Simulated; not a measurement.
Run report: Ca₃SiO, single-point calculation

- system: Ca₃SiO (Imma, 10 atoms in the cell)
- method: DFT PBE, scalar-relativistic, plane waves, PAW, no spin polarisation

The structure derives from a Materials Project entry. Figures and captions count atoms from 1; the log counts them from 0 in places.

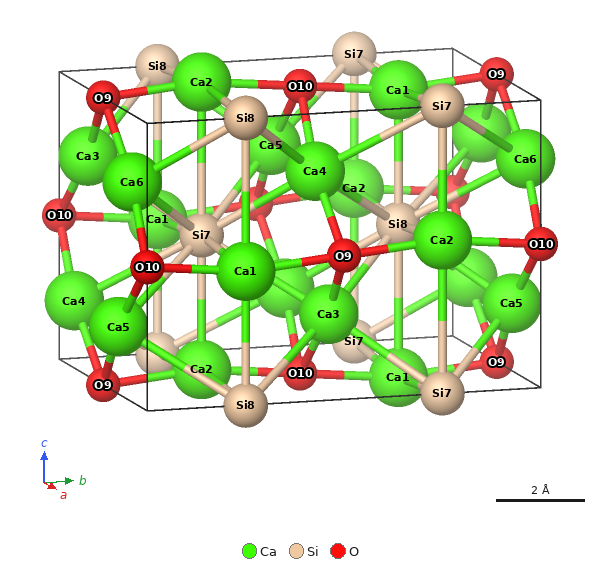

Figure 1. The input geometry (ball-and-stick view of the cell 2 times as large as that of the calculation, set on its symmetry axes, seen slightly off an axis; atoms are numbered from 1 in the order of the input).

### Results in brief

| quantity | value |
| --- | --- |
| outcome | converged |
| space group (tolerance 0.01 Å) | Imma (74) |
| electrons treated | 80 |
| free energy | −13317.4536 eV |
| Fermi energy | 8.487 eV |
| gap on the k-point mesh | 0.06 eV |
| pressure | 0.44 GPa |
| largest force (length of the vector) | 0.028 eV/Å |
| hardware | 2 threads of Arm Neoverse V2, 24 GiB of memory available, shared host |
| wall time | 38 s (CPU time 76 s) |
| peak memory | 0.66 GiB |

### Input file
```yaml
crystal:
  lattice:
    - [-3.32517715, 4.70487966, 3.33476985]
    - [3.32517715, -4.70487966, 3.33476985]
    - [3.32517715, 4.70487966, -3.33476985]
  atoms:
    - { symbol: Ca, position: [0.71607169, 0.46607169, 0.25] }
    - { symbol: Ca, position: [0.28392831, 0.53392831, 0.75] }
    - { symbol: Ca, position: [0.76731695, 0.0, 0.26731695] }
    - { symbol: Ca, position: [0.23268305, 0.5, 0.23268305] }
    - { symbol: Ca, position: [0.23268305, 0.0, 0.73268305] }
    - { symbol: Ca, position: [0.76731695, 0.5, 0.76731695] }
    - { symbol: Si, position: [0.75113949, 0.00113949, 0.75] }
    - { symbol: Si, position: [0.24886051, 0.99886051, 0.25] }
    - { symbol: O, position: [0.0, 0.5, 0.5] }
    - { symbol: O, position: [0.5, 0.5, 0.0] }
basis:
  ecutwfc: 420
  fft_grid_basis: typed
kpoints:
  mp_grid: { grid: [6, 6, 6] }
hamiltonian:
  xc: pbe
scf:
  occupations: { method: gaussian, width: 0.05 }
output:
  forces: true
  stress: true
  eigenvalues: true
  bader: true
  write_density: true
  volumetric_format: npy
  elf: true
```

Run as:
```bash
dft run input.yaml --threads 2 --pin off --max-ram 4096MiB --backend cpu --events-out ev --progress --plain --runs-dir out
```

### What the program printed
```
Engine: dft, aarch64-unknown-linux-gnu
Pseudopotentials: kind: paw
Pseudopotential: Ca, paw, valence charge 10, recommended cutoff 420 eV (normal), Ca.paw
Pseudopotential: Si, paw, valence charge 4, recommended cutoff 420 eV (normal), Si.paw
Pseudopotential: O, paw, valence charge 6, recommended cutoff 420 eV (normal), O.paw
Functional definition: PBE
  parameter kappa = 0.804
  parameter beta = 0.06672455060314922
  exchange = pbe_x(kappa = kappa, mu = beta*pi^2/3)
  correlation = pbe_c(beta = beta)
Crystal: 10 atoms, lattice volume = 208.684 Å³
Basis set: ecut = 420 eV, 4031 PW (Γ), exchange–correlation on 90×90×90 points (8 copies of the dense FFT grid, shifted against one another)
Bands: 50, of which v1, the nominal top of the filled ones, is band 40 counted from 1 (39 counted from 0)
Symmetry: 8 space group operations
Space group: Imma (ITA 74), of the structure as read, at distance tolerance 5.9e-5 Å
k-points: 46 of 216
Non-local potential: Ca, projectors of the file, l = 0: 3, l = 1: 2, l = 2: 2
Non-local potential: Si, projectors of the file, l = 0: 2, l = 1: 2, l = 2: 2
Non-local potential: O, projectors of the file, l = 0: 2, l = 1: 2, l = 2: 1
PAW form: soft (Blöchl's): semilocal exchange-correlation on the pseudo side does not see the compensation charge
PAW one-centre angular grid: Ca, 110 points (default); XC on 64 Gauss nodes
PAW one-centre angular grid: Si, 110 points (default); XC on 64 Gauss nodes
PAW one-centre angular grid: O, 110 points (default); XC on 64 Gauss nodes
Initial density: superposition of atomic densities (neutral atoms: chi_scale 0, normalization atom), corrected by the library's trained network
Initial wavefunctions: pseudopotential atomic-orbital guess
Functional: x = pbe(κ = 0.804, μ = 0.2195149727645171), c = pbe(β = 0.06672455060314922)
SCF iter   1: F=—  HF=-13317.449773 eV  |F-HF|=—  |Δ(HF+E_count)|=         —  Δρ=8.79e-4  dr2=1.64e-3  ethr=1.77e-3  ⟨swp⟩=13.1  Hψ=12227  notcnv=0
preconditioner: auto → Resta (q_TF=auto, 2.325 Å⁻¹)  ε∞=6.9  [insulator: Δε(μ)=0.059 eV  Ē_g=5.590 eV  σ=0.050 eV  W_gap=0.59  n_scr=58 (ndim 8)  ℏωp=13.6 eV  f_vac=0.000  D(μ)=0.29/eV (n_scr^D=0)  ε∞_Penn≈6.9]
SCF iter   2: F=—  HF=-13317.453614 eV  |F-HF|=—  |Δ(HF+E_count)|=   3.84e-3  Δρ=5.41e-4  dr2=7.20e-4  ethr=2.05e-6  ⟨swp⟩=2.7  Hψ=4935  notcnv=0
SCF iter   3: F=—  HF=-13317.453878 eV  |F-HF|=—  |Δ(HF+E_count)|=   2.64e-4  Δρ=1.87e-4  dr2=1.02e-4  ethr=9.00e-7  ⟨swp⟩=2.0  Hψ=2775  notcnv=0
SCF iter   4: F=—  HF=-13317.453864 eV  |F-HF|=—  |Δ(HF+E_count)|=   1.42e-5  Δρ=1.12e-4  dr2=3.02e-5  ethr=1.27e-7  ⟨swp⟩=2.0  Hψ=2867  notcnv=0
SCF iter   5: F=—  HF=-13317.453642 eV  |F-HF|=—  |Δ(HF+E_count)|=   2.22e-4  Δρ=6.60e-5  dr2=1.08e-5  ethr=3.77e-8  ⟨swp⟩=2.0  Hψ=2847  notcnv=0
SCF iter   6: F=—  HF=-13317.453641 eV  |F-HF|=—  |Δ(HF+E_count)|=   1.47e-6  Δρ=8.72e-6  dr2=1.54e-7  ethr=1.34e-8  ⟨swp⟩=2.0  Hψ=2867  notcnv=0
SCF iter   7: F=-13317.453641 eV  HF=-13317.453641 eV  |F-HF|=2.08e-9  |Δ(HF+E_count)|=   6.78e-8  Δρ=1.85e-6  dr2=1.07e-8  ethr=1.25e-10  ⟨swp⟩=9.4  Hψ=8678  notcnv=0
SCF 1 converged in 7 iterations: F = -13317.453641 eV  dr2 = 1.07e-8
  greatest PAW one-centre occupation: 0.995 electrons in one spin orbital (limit 2), on the Ca atom at site 1 (counted from 0), in its partial waves of l = 0
SCF converged after 7 iterations
Free energy (F): -13317.453641 eV
Harris-Foulkes:  -13317.453641 eV  (|F-HF|=2.08e-9)
Internal energy: -13317.453286 eV  (E = F + TS)
E sigma→0 (E₀):  -13317.453464 eV
Entropy (-TS):   -0.000355 eV (-0.035 meV/atom)
Fermi energy:    8.487263 eV
--- Per-component energies (eV) ---
  E_band       = -792.319704
  E_kinetic    = 2105.268207
  E_local      = -5524.031353  (includes V_loc(G=0)·N_el)
  E_nonlocal   = 528.484531
  E_hartree    = 1938.255763
  E_xc         = -1086.103170
  E_vxc        = -1315.380241  (∫ρ·V_xc dr)
  E_paw        = -6491.415789  (= ΣΔE_a)
  E_vpaw       = -463.176744  (= ΣTr[D̂ρ^β])
  E_aug_tail   = 0.004847  (compensation charges beyond the density's cutoff)
  E_ewald      = -4787.916323
  E_smearing   = -0.000355  (= −TS)
  E_closure    = 0.000000  (closes the sum)
  Σ components = -13317.453641   (vs F -13317.453641, Δ=0.00e0)
--- Forces (eV/Å), atoms counted from 1 ---
  atom   1  Ca    -0.00000000     0.00000000    -0.02842203
  atom   2  Ca     0.00000000     0.00000000     0.02842203
  atom   3  Ca     0.00000000     0.01471370     0.00000000
  atom   4  Ca    -0.00000000    -0.01471370    -0.00000000
  atom   5  Ca     0.00000000    -0.01471370    -0.00000000
  atom   6  Ca     0.00000000     0.01471370     0.00000000
  atom   7  Si     0.00000000     0.00000000    -0.01129892
  atom   8  Si    -0.00000000     0.00000000     0.01129892
  atom   9  O      0.00000000     0.00000000    -0.00000000
  atom  10  O      0.00000000     0.00000000     0.00000000
  max |Σ_I F_I| component: 3.47e-18 eV/Å
--- Stress (GPa, compression-positive) ---
        0.456423       0.000000      -0.000000
        0.000000       0.422066      -0.000000
       -0.000000      -0.000000       0.442568
  P = ⅓ Tr σ = 0.4404 GPa (4.404 kbar)
--- Band table (eV; the first three rows and the last of 46) ---
  k-point 0: bands = ["-32.7316", "-32.6589", "-32.6558", "-32.6496", "-32.6219", "-32.6172", "-14.7494", "-13.9995", "-13.9855", "-13.9806", "-13.9160", "-13.9145", "-13.9106", "-13.6799", "-13.6749", "-13.6659", "-13.5453", "-13.5373", "-13.5350", "-13.5325", "-13.5322", "-13.5321", "-13.5272", "-13.5264", "-10.4919", "-9.3193", "1.1250", "2.0158", "3.0388", "3.0566", "3.0610", "4.3411", "4.3488", "4.3577", "7.0373", "7.0408", "7.0479", "8.4258", "8.4445", "8.4578", "8.5198", "8.5199", "9.3308", "9.3510", "9.3862", "9.6022", "9.6057", "9.6190", "10.4993", "11.4124"]
  k-point 1: bands = ["-32.7264", "-32.6598", "-32.6564", "-32.6486", "-32.6244", "-32.6195", "-14.6967", "-14.0174", "-13.9721", "-13.9599", "-13.9039", "-13.8982", "-13.8980", "-13.6879", "-13.6768", "-13.6686", "-13.6027", "-13.5591", "-13.5569", "-13.5469", "-13.5402", "-13.5357", "-13.5336", "-13.5306", "-10.3947", "-9.3865", "1.2131", "2.0122", "3.1208", "3.1286", "3.1380", "4.2477", "4.2599", "4.2817", "6.8596", "7.0021", "7.0066", "7.7443", "7.8284", "7.8433", "9.0880", "9.1164", "9.5883", "9.6439", "9.7058", "9.7926", "9.8161", "9.8455", "11.0839", "11.3164"]
  k-point 2: bands = ["-32.7123", "-32.6736", "-32.6497", "-32.6428", "-32.6312", "-32.6258", "-14.5489", "-14.1383", "-13.9010", "-13.9000", "-13.8729", "-13.8618", "-13.8542", "-13.7256", "-13.7182", "-13.7051", "-13.6439", "-13.6371", "-13.6276", "-13.5730", "-13.5436", "-13.5397", "-13.5372", "-13.5342", "-10.1497", "-9.5753", "1.4452", "1.9378", "3.3481", "3.3569", "3.3631", "3.9963", "4.0024", "4.0738", "6.5628", "6.8988", "6.9750", "7.0035", "7.3470", "7.3599", "9.5008", "9.5339", "10.0208", "10.0954", "10.2841", "10.3242", "10.3678", "10.3775", "11.1161", "11.1753"]
  k-point 45: bands = ["-32.6966", "-32.6596", "-32.6564", "-32.6511", "-32.6509", "-32.6214", "-14.4231", "-14.0224", "-13.9213", "-13.9195", "-13.8967", "-13.7825", "-13.7669", "-13.7276", "-13.7241", "-13.7114", "-13.7091", "-13.7074", "-13.7071", "-13.6858", "-13.5836", "-13.5762", "-13.5344", "-13.5277", "-10.0276", "-9.6382", "1.6357", "2.0353", "3.1202", "3.1479", "3.5100", "4.0848", "4.2272", "4.2381", "5.4686", "6.3697", "6.3862", "7.5286", "7.5987", "7.6133", "9.6474", "9.8552", "10.1217", "10.4527", "10.5574", "10.7395", "11.0370", "11.1879", "11.2963", "11.3584"]
--- Bader charges: 10 sites ---
  site symbol  charge [e]  shift [e]
     0     Ca      1.3057     0.0003
     1     Ca      1.3057     0.0003
     2     Ca      1.3084     0.0003
     3     Ca      1.3084     0.0003
     4     Ca      1.3084     0.0003
     5     Ca      1.3084     0.0003
     6     Si     -2.4130     0.0000
     7     Si     -2.4131     0.0000
     8      O     -1.5095     0.0009
     9      O     -1.5094     0.0009
  estimated error of the sums over rays = 7.9e-4 e
```

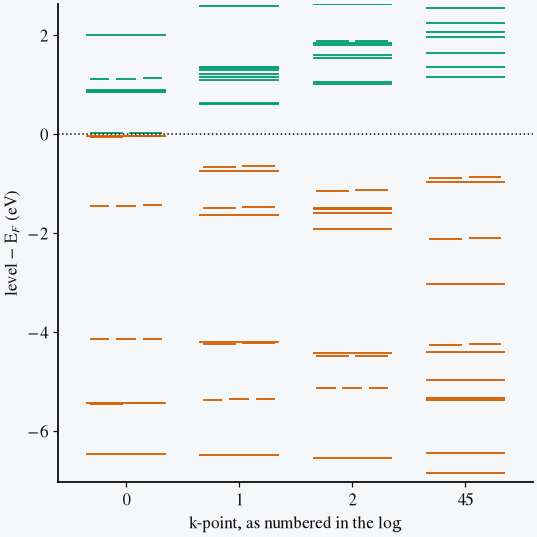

Figure 2. Kohn–Sham levels near the Fermi level (dotted) at the few k-points that the log prints; levels within 0.02 eV of each other stand side by side. Among these points the highest filled and lowest empty levels are 0.06 eV apart, which is the gap on the mesh.
